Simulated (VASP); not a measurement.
# Bands of Ga along high-symmetry lines

Ga, orthorhombic, space group Cmce (No. 64); a = 4.511 Å, b = 7.645 Å and c = 4.517 Å. These bands were calculated in VASP with the PBE functional and spin–orbit coupling (7 × 7 × 6 k-points). Zero is the Fermi level.

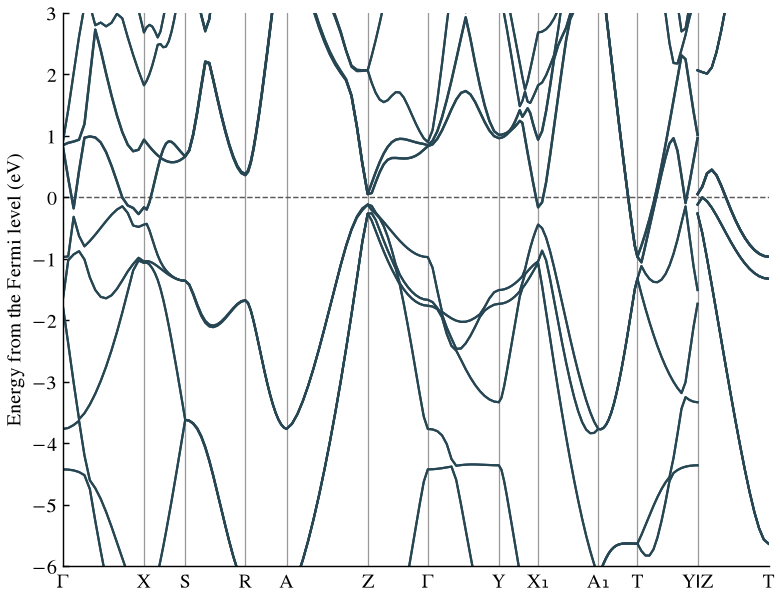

Two bands cross the Fermi level on these lines, each for both spins, so there is no gap. The lowest of them runs from −1.06 eV between T and Y (about 7 % of the way from T) to 4.25 eV between A and Z (about 7 % of the way from A). Another, higher up, runs from −0.96 eV at T to 4.35 eV between A and Z (about 7 % of the way from A).

The run (VASP, SCF and bands, PBE, spin-orbit, Ga, 4 atoms, k-mesh 7×7×6, cutoff 400 eV) took 6.6 min on 4 MPI ranks of AMD EPYC 7R43 (Zen 3), shared host.
